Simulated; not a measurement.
Run report: C3H4Si, single-point calculation

C3H4Si, computed with RKS r2SCAN-D4/def2-TZVPP.

The geometry comes from this level: PBE0-D4/def2-TZVP.

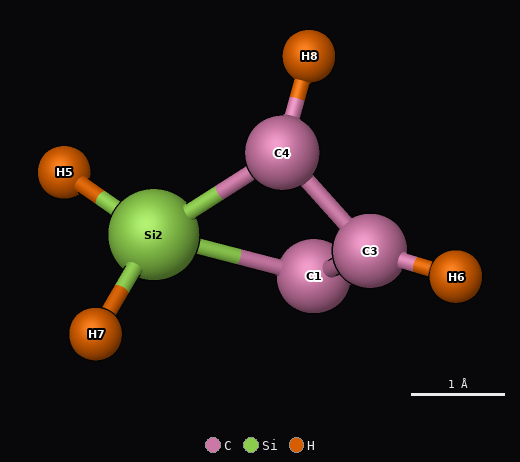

**Figure 1.** The input geometry (ball-and-stick view, seen at a tilt; atoms are numbered from 1 in the order of the input). Bond lengths as drawn: C–C 1.35 to 1.43 Å, C–H 1.08 to 1.09 Å, C–Si 1.81 to 1.88 Å and H–Si 1.48 Å.

**Input file**
```yaml
crystal:
  periodic: [false, false, false]
  atoms:
    - {symbol: C, position_ang: [0.015804, 1.109936, 0.506564]}
    - {symbol: Si, position_ang: [-0.455917, 0.221343, -1.084056]}
    - {symbol: C, position_ang: [0.816282, 0.134560, 0.973024]}
    - {symbol: C, position_ang: [-0.087131, -0.800988, 0.366890]}
    - {symbol: H, position_ang: [-1.821836, 0.317610, -1.652247]}
    - {symbol: H, position_ang: [1.627919, 0.062188, 1.685880]}
    - {symbol: H, position_ang: [0.585409, 0.331542, -2.123615]}
    - {symbol: H, position_ang: [-0.762995, -1.409616, 0.966981]}
basis:
  gaussian: {orbitals: def2-TZVPP}
hamiltonian: {xc: r2scan, dispersion: d4}
```

Machine: 2 threads of Arm Neoverse V1, 23 GiB of memory available, shared host.

Launched with:
```bash
dft run in.yaml --threads 2 --pin off --events-out ev --progress --plain --max-ram 4352MiB
```

**Log**
```
Functional definition: r2SCAN
  name "r2SCAN"
  cite "Furness, Kaplan, Ning, Perdew & Sun, J. Phys. Chem. Lett. 11, 8208 (2020) doi:10.1021/acs.jpclett.0c02405"
  cite "Furness, Kaplan, Ning, Perdew & Sun, J. Phys. Chem. Lett. 11, 9248 (2020) doi:10.1021/acs.jpclett.0c03077"
  parent r2scan
  parameter k0 = 0.174
  parameter k1 = 0.065
  parameter a1 = 4.9479
  exchange = r2scan_x(k0 = k0, k1 = k1, a1 = a1)
  correlation = r2scan_c
1064 factors; their error is unknown
mean field evaluation 1: about -11040.0973 eV, gradient 5.7e1 eV
mean field evaluation 2: about -11023.1165 eV, gradient 9.4e1 eV
mean field evaluation 4: about -11047.1359 eV, gradient 2.0e1 eV
mean field evaluation 8: about -11048.2287 eV, gradient 8.8e-2 eV
mean field evaluation 16: about -11048.1989 eV, gradient 1.0e-4 eV
mean field -11048.19889233 eV, -406.0138205549 hartree, gradient 1.8e-5 eV, S^2 0.000000; 0 other end points of the search recorded, 0 dependent functions left out
reference -11048.19890391 eV, -406.0138209805 hartree; 18, 18 occupied and 173, 173 virtual orbitals, 1064 factors
Total energy: -11048.23596790 eV, -406.0151830571 hartree
```

**Results in brief**

```csv
quantity,value
outcome,converged
total energy,−11048.2360 eV
mean-field energy,−11048.1989 eV
dispersion energy,−0.0371 eV
SCF solution under orbital rotations,stable
wall time,5.5 s (CPU time 9.6 s)
peak memory,0.39 GiB
```
